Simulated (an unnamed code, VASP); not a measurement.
# Hf16O31: VASP beside the unnamed code

Wanted: the spread between two codes on one cell, functional and k mesh. The structure shown is the end of the VASP relaxation below.

Program: the unnamed code. Level of theory: plane waves, with VASP 6.6.1 beside it; single point at PBEsol. Results are calculated unless marked as measured.

## (1) Starting point

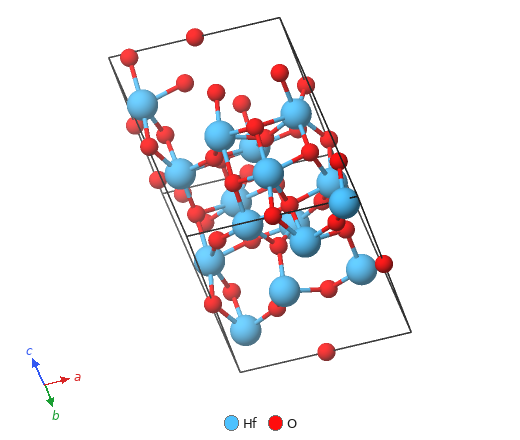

Start, viewed from a free direction; hafnium blue, oxygen red. Bonds to atoms that aren't drawn are left out. Some periodic images of atoms are drawn too.

The cell holds 47 atoms: 16 Hf and 31 O. Cell: a = 9.447 Å, b = 8.418 Å, c = 9.447 Å, α = 110.8°, β = 113.9°, γ = 108.2°. It derives from HfO2. Nearest the centre at fractional (0.505, 0.456, 0.118): O41 at 2.18 Å, Hf6 at 2.26 Å, Hf1 at 2.27 Å, Hf14 at 2.30 Å, O24 at 2.38 Å, O28 at 2.53 Å, O23 at 2.64 Å, O29 at 2.70 Å. The cell carries charge +2.

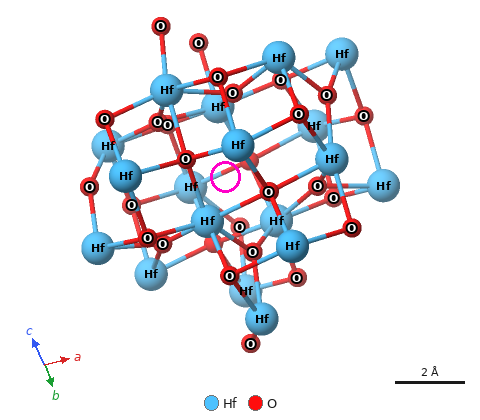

The atoms within 5 Å of the centre. A ring marks the centre wherever it is empty.

## (2) VASP: relaxation, PBEsol

This run makes the geometry at which the two programs are then compared.

Lines of VASP's logs that name or quote its potential files are left out.

INCAR reads:

```
SYSTEM = Hf16O31
PREC = Normal
ENCUT = 400
EDIFF = 1E-05
NELM = 120
ISMEAR = 0
SIGMA = 0.05
LREAL = Auto
ALGO = Fast
GGA = PS
NELECT = 248
LASPH = .TRUE.
LORBIT = 11
LWAVE = True
LCHARG = .FALSE.
KPAR = 4
NCORE = 2
IBRION = 2
NSW = 50
ISIF = 2
EDIFFG = -0.03
POTIM = 0.4
MAXMIX = 40
ISYM = 0
```

POSCAR reads:

```
Hf16O31
1.0
   -5.9673531359      5.1550931108      5.2013982443
    4.2103679987     -5.1550931108      5.1530429213
    5.9673531359      5.1550931108     -5.2013982443
Hf O
16 31
Direct
    0.5791606200      0.4914822300      0.3658681500
    0.0818768200      0.9923264200      0.3670382700
    0.0818768200      0.4923264200      0.8670382700
    0.5818768200      0.9923264200      0.8670382700
    0.8747118500      0.7576735800      0.8395504000
    0.3745365100      0.2553150200      0.8405404800
    0.3747118500      0.7576735800      0.3395504000
    0.8747118500      0.2576735800      0.3395504000
    0.4181231800      0.5076735800      0.6329617300
    0.9181231800      0.0076735800      0.6329617300
    0.9181231800      0.5076735800      0.1329617300
    0.4181231800      0.0076735800      0.1329617300
    0.1252881500      0.2423264200      0.1604496000
    0.6312127100      0.7472013400      0.1608137400
    0.6252881500      0.2423264200      0.6604496000
    0.1252881500      0.7423264200      0.6604496000
    0.0048688100      0.9563200200      0.1176422900
    0.0048688100      0.4563200200      0.6176422900
    0.5048688100      0.9563200200      0.6176422900
    0.6613222700      0.7936799800      0.7985487900
    0.1602404700      0.2949929200      0.7997986700
    0.1613222700      0.7936799800      0.2985487900
    0.6576949600      0.2932215100      0.2875537300
    0.4995002900      0.5438682300      0.8869649700
    0.9951311900      0.0436799800      0.8823577100
    0.9951311900      0.5436799800      0.3823577100
    0.4951311900      0.0436799800      0.3823577100
    0.3409593400      0.2039201000      0.2019586600
    0.8356510500      0.7009909500      0.1983682500
    0.8386777300      0.2063200200      0.7014512100
    0.3386777300      0.7063200200      0.7014512100
    0.8616918800      0.7143103300      0.5947293400
    0.3616918800      0.2143103300      0.5947293400
    0.3563495100      0.7109824500      0.0876067600
    0.8616918800      0.2143103300      0.0947293400
    0.3800569400      0.5414210200      0.4053295300
    0.8804190100      0.0356896700      0.3973815500
    0.8804190100      0.5356896700      0.8973815500
    0.3771650100      0.0350645900      0.8990895500
    0.1383081200      0.2856896700      0.4052706600
    0.6376963500      0.7829229500      0.4028633800
    0.6387040500      0.2855672300      0.9093966800
    0.1383081200      0.7856896700      0.9052706600
    0.6195809900      0.4643103300      0.6026184500
    0.1195809900      0.9643103300      0.6026184500
    0.1195809900      0.4643103300      0.1026184500
    0.6195809900      0.9643103300      0.1026184500
```

KPOINTS reads:

```
Automatic mesh
0
Gamma
2 2 2
0 0 0
```

The projector-augmented-wave data sets are Hf and O (PBE family, release 64).

The run is started by

```bash
$ mpirun -np 8 vasp_std
```

Numbers of over 12 decimals in the logs are rounded to 6 here.

Log:

```text
[banner, memory and clock lines left out]
running    8 mpi-ranks, on    1 nodes
[...]
|                                                                             |
|               ----> ADVICE to this user running VASP <----                  |
|                                                                             |
|     You enforced a specific xc type in the INCAR file but a different       |
|     [... a line on the potential file left out ...]
|     I HOPE YOU KNOW WHAT YOU ARE DOING!                                     |
|                                                                             |

 LDA part: xc-table for (Slater+PW92), standard interpolation
 POSCAR, INCAR and KPOINTS ok, starting setup
[...]
entering main loop
       N       E                     dE             d eps       ncg     rms          rms(c)
DAV:   1     0.126045532066E+04    0.12605E+04   -0.11172E+05  2368   0.127E+03
DAV:   2    -0.473256083512E+03   -0.17337E+04   -0.16918E+04  2968   0.306E+02
[...]
1 F= -.50929335E+03 E0= -.50929335E+03  d E =-.509293E+03
[... from here on, the cycles between the ionic steps are left out ...]
   2 F= -.51081548E+03 E0= -.51081548E+03  d E =-.152212E+01
  25 F= -.51170184E+03 E0= -.51170184E+03  d E =-.960139E-03
  26 F= -.51170266E+03 E0= -.51170266E+03  d E =-.819386E-03
  27 F= -.51170271E+03 E0= -.51170271E+03  d E =-.875657E-03
  28 F= -.51170347E+03 E0= -.51170347E+03  d E =-.757818E-03
  29 F= -.51170352E+03 E0= -.51170352E+03  d E =-.802780E-03
  30 F= -.51170422E+03 E0= -.51170422E+03  d E =-.707917E-03
  31 F= -.51170426E+03 E0= -.51170426E+03  d E =-.741140E-03
  32 F= -.51170479E+03 E0= -.51170479E+03  d E =-.535021E-03
  33 F= -.51170480E+03 E0= -.51170480E+03  d E =-.544376E-03
  34 F= -.51170519E+03 E0= -.51170519E+03  d E =-.388455E-03
  35 F= -.51170524E+03 E0= -.51170524E+03  d E =-.437459E-03
  36 F= -.51170557E+03 E0= -.51170557E+03  d E =-.334666E-03
  37 F= -.51170561E+03 E0= -.51170561E+03  d E =-.368004E-03
  38 F= -.51170585E+03 E0= -.51170585E+03  d E =-.246418E-03
 trial-energy change:   -0.000246  1 .order   -0.000215   -0.000365   -0.000065
 step:   1.0451(harm=  1.0451)  dis= 0.00236  next Energy=  -511.705828 (dE=-0.222E-03)
 reached required accuracy - stopping structural energy minimisation
 writing wavefunctions
```

OUTCAR, selected parts (step 2):

```text
  Total      -33.5701195    -37.1766981    -36.3461786      3.5539011     -0.0736016      1.7692442
  in kB      -99.0831962   -109.7281191   -107.2768162     10.4894436     -0.2172373      5.2219765
  external PRESSURE =    -105.3627105 kB  Pullay stress =       0.0000000 kB

 POSITION                                       TOTAL-FORCE (eV/Angst)
 -----------------------------------------------------------------------------------
      0.93007      2.52152      3.55398         0.004287      0.007771      0.012897
      5.86451     -2.84079      3.60440        -0.009462     -0.017629      0.006876
      6.74686      2.38886     -1.54424         0.004403      0.019498      0.004009
      5.86334      2.36542      3.64933        -0.001602      0.005650      0.007883
      3.01525      4.98559      4.09458        -0.000594      0.009071      0.002890
      3.65431      4.85300     -1.12992         0.008456     -0.009486      0.005128
      2.97088     -0.24608      4.08056         0.006659     -0.006070     -0.006850
     -2.07291      4.92034      4.15576        -0.011649      0.010508      0.005517
      3.48684      2.80467      1.45423         0.009781      0.015588     -0.008074
     -1.67596      7.98806      1.51074         0.008420      0.004828      0.007154
     -2.53602      2.78440      6.70253        -0.002232     -0.001052      0.008887
     -1.64311      2.73991      1.55751        -0.003629     -0.010675     -0.007586
      1.26788      0.20261      1.07985        -0.003295     -0.007573     -0.005617
      0.41692      0.11617      6.38411        -0.007646     -0.009955     -0.002821
[...]
-----------------------------------------------------------------------------------
    total drift:                               -0.002289     -0.040790      0.074214

  FREE ENERGIE OF THE ION-ELECTRON SYSTEM (eV)
  ---------------------------------------------------
  free  energy   TOTEN  =      -511.7058524011 eV

  energy  without entropy=     -511.7058524011  energy(sigma->0) =     -511.70585240

 reached required accuracy - stopping structural energy minimisation

[... 2 further parts left out ...]
```

## (3) the unnamed code: single point, PBEsol

The unnamed code runs on its default PAW (the set named soft_2) files.

The same cell, functional, mesh and smearing now go to the unnamed code, which takes its cutoff from its data sets.

input.yaml reads:

```yaml
crystal:
  lattice:
    - [-5.96735314, 5.15509311, 5.20139824]
    - [4.210368, -5.15509311, 5.15304292]
    - [5.96735314, 5.15509311, -5.20139824]
  atoms:
    - { symbol: Hf, position: [0.58850209, 0.49469312, 0.39532197] }
    - { symbol: Hf, position: [0.0755428, 0.98789249, 0.36128411] }
    - { symbol: Hf, position: [0.08553916, 0.491513, 0.86937243] }
    - { symbol: Hf, position: [0.58484366, 0.99286932, 0.86687677] }
    - { symbol: Hf, position: [0.88070535, 0.76196488, 0.84837924] }
    - { symbol: Hf, position: [0.36316563, 0.23295289, 0.8111859] }
    - { symbol: Hf, position: [0.37190299, 0.75599301, 0.33635538] }
    - { symbol: Hf, position: [0.87795308, 0.26622838, 0.34273634] }
    - { symbol: Hf, position: [0.41418859, 0.50929576, 0.63916567] }
    - { symbol: Hf, position: [0.92002456, 0.00565689, 0.63517918] }
    - { symbol: Hf, position: [0.91673073, 0.50912826, 0.13252421] }
    - { symbol: Hf, position: [0.41553478, 0.01420281, 0.13016428] }
    - { symbol: Hf, position: [0.12460663, 0.24764758, 0.16234452] }
    - { symbol: Hf, position: [0.62851362, 0.76476576, 0.15878697] }
    - { symbol: Hf, position: [0.63009706, 0.23862923, 0.66050866] }
    - { symbol: Hf, position: [0.12471228, 0.74033574, 0.6611963] }
    - { symbol: O, position: [0.01424329, 0.96242642, 0.12217921] }
    - { symbol: O, position: [0.00268982, 0.45614213, 0.61912191] }
    - { symbol: O, position: [0.50941851, 0.95347779, 0.61635846] }
    - { symbol: O, position: [0.66154677, 0.78931574, 0.80939492] }
    - { symbol: O, position: [0.1686348, 0.28816503, 0.81179804] }
    - { symbol: O, position: [0.16025979, 0.79355965, 0.29647467] }
    - { symbol: O, position: [0.65931177, 0.30694757, 0.28742465] }
    - { symbol: O, position: [0.48811304, 0.53053776, 0.89247122] }
    - { symbol: O, position: [0.9874262, 0.04312973, 0.88210861] }
    - { symbol: O, position: [0.00201619, 0.54820846, 0.38561927] }
    - { symbol: O, position: [0.49647946, 0.04606162, 0.37897833] }
    - { symbol: O, position: [0.34114847, 0.22227197, 0.18406228] }
    - { symbol: O, position: [0.82868495, 0.70122462, 0.19628466] }
    - { symbol: O, position: [0.83950713, 0.20147686, 0.69632396] }
    - { symbol: O, position: [0.34192856, 0.70835793, 0.71382486] }
    - { symbol: O, position: [0.86601848, 0.71848678, 0.60408898] }
    - { symbol: O, position: [0.3577566, 0.20879768, 0.58775224] }
    - { symbol: O, position: [0.3654077, 0.71507446, 0.09371051] }
    - { symbol: O, position: [0.86207433, 0.21769255, 0.09453878] }
    - { symbol: O, position: [0.38100518, 0.53993034, 0.40820492] }
    - { symbol: O, position: [0.87911976, 0.03930813, 0.39866312] }
    - { symbol: O, position: [0.8823664, 0.53141968, 0.8964255] }
    - { symbol: O, position: [0.37884389, 0.03644442, 0.89306569] }
    - { symbol: O, position: [0.13610008, 0.28613422, 0.40666352] }
    - { symbol: O, position: [0.62404729, 0.74167942, 0.36917966] }
    - { symbol: O, position: [0.6340493, 0.28423959, 0.90195031] }
    - { symbol: O, position: [0.14093254, 0.78779358, 0.90937707] }
    - { symbol: O, position: [0.61896954, 0.46410886, 0.60765826] }
    - { symbol: O, position: [0.11350701, 0.95668972, 0.59337787] }
    - { symbol: O, position: [0.1224235, 0.46705963, 0.10413882] }
    - { symbol: O, position: [0.6213115, 0.97762365, 0.10647833] }
total_charge: 2
hamiltonian:
  xc: pbesol
  pseudopotentials: { kind: paw }
kpoints:
  mp_grid: { grid: [2, 2, 2] }
scf:
  occupations: { method: gaussian, width: 0.05 }
  n_extra_bands: 15
output:
  forces: true
  eigenvalues: true
  write_density: true
  write_potential: true
  elf: true
  volumetric_format: npy
```

The run is started by

```bash
$ dft run input.yaml --threads 8 --pin off --max-ram 18432MiB --backend cpu --events-out ev --progress --plain --runs-dir out
```

Log:

```text
scf.n_extra_bands = 15 over 300 filled bands (N_el = 600.0): the run solves 315 bands
Engine: dft, aarch64-unknown-linux-gnu
Pseudopotentials: kind: paw
Pseudopotential: Hf, paw, valence charge 26, recommended cutoff 420 eV (normal), Hf.paw
Pseudopotential: O, paw, valence charge 6, recommended cutoff 420 eV (normal), O.paw
Functional definition: PBEsol
  exchange = pbesol_x
  correlation = pbesol_c
Crystal: 47 atoms, lattice volume = 542.830 Å³
Basis set: ecut = 420 eV, 10581 PW (Γ), exchange–correlation on 128×120×128 points (8 copies of the dense FFT grid, shifted against one another)
Bands: 315, of which v1, the nominal top of the filled ones, is band 300 counted from 1 (299 counted from 0)
Symmetry: 1 space group operations
Space group: P1 (ITA 1), of the structure as read, at distance tolerance 8.2e-5 Å
k-points: 8
Non-local potential: Hf, projectors of the file, l = 0: 3, l = 1: 2, l = 2: 2, l = 3: 3
Non-local potential: O, projectors of the file, l = 0: 2, l = 1: 2, l = 2: 1
PAW form: soft (Blöchl's): semilocal exchange-correlation on the pseudo side does not see the compensation charge
PAW frozen core: Hf, regenerated for the run's functional, and the local potential with it (the file was generated under x = pbe(κ = 0.804, μ = 0.219515), c = pbe(β = 0.066725))
PAW frozen core: O, regenerated for the run's functional, and the local potential with it (the file was generated under x = pbe(κ = 0.804, μ = 0.219515), c = pbe(β = 0.066725))
PAW one-centre angular grid: Hf, 590 points (default); XC on 64 Gauss nodes
PAW one-centre angular grid: O, 110 points (default); XC on 64 Gauss nodes
Initial density: superposition of atomic densities (neutral atoms scaled as one to the charged cell's electrons: chi_scale 0, normalization atom), corrected by the library's trained network
Initial wavefunctions: pseudopotential atomic-orbital guess
Functional: x = pbesol(κ = 0.804, μ = 0.123457), c = pbesol(β = 0.046)
SCF iter   1: F=—  HF=-267075.358541 eV  |F-HF|=—  |Δ(HF+E_count)|=         —  Δρ=2.46e-2  dr2=3.45e0  ethr=1.77e-3  ⟨swp⟩=4.9  Hψ=8367  notcnv=0
preconditioner: auto → Resta (q_TF=auto, 2.774 Å⁻¹)  ε∞=6.3  [insulator: Δε(μ)=3.603 eV  Ē_g=16.573 eV  σ=0.050 eV  W_gap=1.00  n_scr=202 (ndim 8)  ℏωp=38.0 eV  f_vac=0.082  D(μ)=0.00/eV (n_scr^D=0)  ε∞_Penn≈6.3]
SCF iter   2: F=—  HF=-267074.466339 eV  |F-HF|=—  |Δ(HF+E_count)|=   8.92e-1  Δρ=7.53e-3  dr2=3.83e-1  ethr=5.75e-4  ⟨swp⟩=3.0  Hψ=5656  notcnv=0  defer=64
SCF iter   3: F=—  HF=-267074.330926 eV  |F-HF|=—  |Δ(HF+E_count)|=   1.35e-1  Δρ=4.03e-3  dr2=1.65e-1  ethr=6.39e-5  ⟨swp⟩=2.0  Hψ=4152  notcnv=0  defer=64
SCF iter   4: F=—  HF=-267074.296484 eV  |F-HF|=—  |Δ(HF+E_count)|=   3.44e-2  Δρ=1.67e-3  dr2=2.50e-2  ethr=2.74e-5  ⟨swp⟩=2.0  Hψ=4912  notcnv=0  defer=64
SCF iter   5: F=—  HF=-267074.297558 eV  |F-HF|=—  |Δ(HF+E_count)|=   1.07e-3  Δρ=8.07e-4  dr2=7.92e-3  ethr=4.16e-6  ⟨swp⟩=2.0  Hψ=3753  notcnv=0  defer=64
SCF iter   6: F=—  HF=-267074.296600 eV  |F-HF|=—  |Δ(HF+E_count)|=   9.59e-4  Δρ=2.74e-4  dr2=7.06e-4  ethr=1.32e-6  ⟨swp⟩=2.0  Hψ=4864  notcnv=0  defer=64
SCF iter   7: F=—  HF=-267074.297125 eV  |F-HF|=—  |Δ(HF+E_count)|=   5.26e-4  Δρ=2.99e-4  dr2=4.25e-4  ethr=1.18e-7  ⟨swp⟩=2.0  Hψ=4856  notcnv=0  defer=64
SCF iter   8: F=—  HF=-267074.297100 eV  |F-HF|=—  |Δ(HF+E_count)|=   2.55e-5  Δρ=6.37e-5  dr2=2.22e-5  ethr=7.08e-8  ⟨swp⟩=2.0  Hψ=4824  notcnv=0  defer=64
SCF iter   9: F=—  HF=-267074.296390 eV  |F-HF|=—  |Δ(HF+E_count)|=   7.10e-4  Δρ=2.07e-5  dr2=2.86e-6  ethr=3.69e-9  ⟨swp⟩=2.0  Hψ=4920  notcnv=0  defer=64
SCF iter  10: F=—  HF=-267074.296392 eV  |F-HF|=—  |Δ(HF+E_count)|=   2.22e-6  Δρ=1.39e-5  dr2=1.32e-6  ethr=4.77e-10  ⟨swp⟩=2.9  Hψ=4873  notcnv=0  defer=64
SCF iter  11: F=—  HF=-267074.296393 eV  |F-HF|=—  |Δ(HF+E_count)|=   8.93e-8  Δρ=4.59e-6  dr2=1.36e-7  ethr=2.20e-10  ⟨swp⟩=2.0  Hψ=4856  notcnv=0  defer=64
SCF iter  12: F=-267074.296393 eV  HF=-267074.296393 eV  |F-HF|=1.44e-8  |Δ(HF+E_count)|=   5.16e-8  Δρ=2.97e-6  dr2=3.84e-8  ethr=1.67e-11  ⟨swp⟩=14.0  Hψ=20463  notcnv=0
SCF 1 converged in 12 iterations: F = -267074.296393 eV  dr2 = 3.84e-8
  greatest PAW one-centre occupation: 0.999 electrons in one spin orbital (limit 2), on the Hf atom at site 8 (counted from 0), in its partial waves of l = 3
SCF converged after 12 iterations
Free energy (F): -267074.296393 eV
Harris-Foulkes:  -267074.296393 eV  (|F-HF|=1.44e-8)
Internal energy: -267074.296393 eV  (E = F + TS)
E sigma→0 (E₀):  -267074.296393 eV
Fermi energy:    15.996695 eV
--- Per-component energies (eV) ---
  E_band       = 67.339012
  E_kinetic    = 12149.966102
  E_local      = -98812.951619  (includes V_loc(G=0)·N_el)
  E_nonlocal   = -18298.634389
  E_hartree    = 45264.263811
  E_xc         = -7006.111044
  E_vxc        = -7134.803907  (∫ρ·V_xc dr)
  E_paw        = -113634.503009  (= ΣΔE_a)
  E_vpaw       = 21635.148600  (= ΣTr[D̂ρ^β])
  E_aug_tail   = 0.076690  (compensation charges beyond the density's cutoff)
  E_ewald      = -86757.514326
  E_core_change = 21.111390  (= ΣΔE_core)
  E_smearing   = -0.000000  (= −TS)
  E_closure    = -0.000000  (closes the sum)
  E_deformation_potential = 47.252936  (in the stress; not in F)
  Σ components = -267074.296393   (vs F -267074.296393, Δ=0.00e0)
--- Forces (eV/Å), atoms counted from 1 ---
  atom   1  Hf    -0.02695375     0.00225055     0.09084503
  atom   2  Hf    -0.05995197     0.01939936     0.06791746
  atom   3  Hf    -0.03428730    -0.02291574     0.07261720
  atom   4  Hf    -0.02695141     0.02920865     0.07406919
  atom   5  Hf     0.03295579     0.03301068    -0.05992418
  atom   6  Hf     0.05535793     0.08012938    -0.01918976
  atom   7  Hf    -0.00594506     0.00185182    -0.05990280
  atom   8  Hf     0.01999492     0.04059553    -0.07073691
  atom   9  Hf     0.06413449     0.01526873    -0.08812262
  atom  10  Hf     0.01625964    -0.05555883    -0.07125587
  atom  11  Hf     0.04531514    -0.03537068    -0.07110340
  atom  12  Hf     0.02119496    -0.03289266    -0.08103789
  atom  13  Hf     0.00338974    -0.02524099     0.06370762
  atom  14  Hf    -0.06934749     0.00008193    -0.05835783
  atom  15  Hf    -0.02365025    -0.01715161     0.10640503
  atom  16  Hf     0.00095292    -0.00829712     0.05292243
  atom  17  O     -0.02527039     0.01689618    -0.04688037
  atom  18  O     -0.02899004    -0.00493386    -0.02395560
  atom  19  O     -0.02413156     0.01190843    -0.02725983
  atom  20  O      0.02252097     0.00831571     0.05172679
  atom  21  O     -0.00351556     0.04658149     0.04344426
  atom  22  O      0.03075622     0.00487506     0.03389605
  atom  23  O      0.06509651    -0.02472951     0.06732979
  atom  24  O      0.03399751     0.02563559    -0.00025258
[...]
atom  40  O      0.03134903     0.01223333     0.02331110
  atom  41  O     -0.02883500     0.01045122     0.01074086
  atom  42  O      0.03818802    -0.00454162     0.01821022
  atom  43  O      0.03462247     0.00983929     0.04227645
  atom  44  O     -0.07424833    -0.04857359     0.01232953
  atom  45  O     -0.03202186     0.01919137    -0.00826643
  atom  46  O     -0.03434767     0.02562966    -0.03527347
  atom  47  O     -0.02933538     0.04787923    -0.06515525
  max |Σ_I F_I| component: 1.86e-5 eV/Å
--- Band table (eV; the first three rows and the last of 8) ---
  k-point 0: bands = [... 296 lower, 13.7564, 13.7906, 13.9935, 14.1885, 17.8049, 18.4991, 18.6949, 18.7723, ... 11 higher]
  k-point 1: bands = [... 296 lower, 13.7161, 13.7937, 13.9195, 13.9775, 17.9870, 18.5755, 18.6968, 18.7241, ... 11 higher]
  k-point 2: bands = [... 296 lower, 13.7050, 13.8260, 14.0000, 14.1007, 17.8511, 18.4413, 18.5845, 18.7538, ... 11 higher]
  k-point 7: bands = [... 296 lower, 13.7586, 13.8167, 13.8552, 14.1196, 17.8741, 18.2862, 18.6033, 18.6715, ... 11 higher]
```

Run time: 55 s. Hardware: 8 threads of Arm Neoverse N1, shared host; peak memory 5.9 GiB; 7.1 min of CPU time.

## (4) Side by side

Known differences besides the PAW data sets themselves: the data sets hold 600 valence electrons in the unnamed code (default PAW (the set named soft_2) files) and 248 in VASP; the cutoff is 420 eV in the unnamed code and 400 eV in VASP (PREC = Normal, projectors in real space); the unnamed code makes its cores anew for this functional, VASP keeps those of its PBE data sets. Total energies have different zeros and are not compared.

Compared:

| quantity | unnamed code | VASP | difference |
| --- | --- | --- | --- |
| gap on the k mesh (eV) | 3.616 | 3.550 | +0.067 |

At this near-relaxed geometry the largest component of a force difference is 103 meV/Å.

## (5) Looking for the cause

The difference is large enough to ask for its cause, so further runs change the set-up of one program at a time, as the table lists.

| run | r.m.s. force difference (meV/Å) |
| --- | --- |
| as above | 39 |
| cores kept as stored, as VASP does, whose cores stay as stored | 39 |
| unnamed code's larger PAW set (cutoff 900 eV) | 40 |
| norm-conserving potentials (cutoff 1143 eV) | 55 |

Wall times of the further runs, in the table's order: the unnamed code 41 s, the unnamed code 2.5 min and the unnamed code 99 s, on 8 threads of Arm Neoverse N1, shared host.

## (6) Outcome

- r.m.s. force difference (single point, PBEsol): 39 meV/Å
- difference in gap on the k mesh (single point, PBEsol): 0.067 eV

The r.m.s. force difference is 39 meV/Å (single point, PBEsol), beyond the 12 meV/Å picked in this series as the mark of a large difference. For single point, PBEsol: no further run halves the r.m.s. force difference; only the unnamed code's side was varied. How closely two codes agree says nothing of how well the functional describes the real material.

[Lines on the potential files, build, host, timing and source positions are cut from VASP's logs without a mark.]

[Logs are printed without paths, hosts, clocks, repeated set-up lines and the standing remarks that a program may print on its own settings, such as how far it seeks lower states.]

[Hosts, paths, dates, database ids (printed as entryN), source tags and the programs' standing remarks are cut or masked in the printed files.]
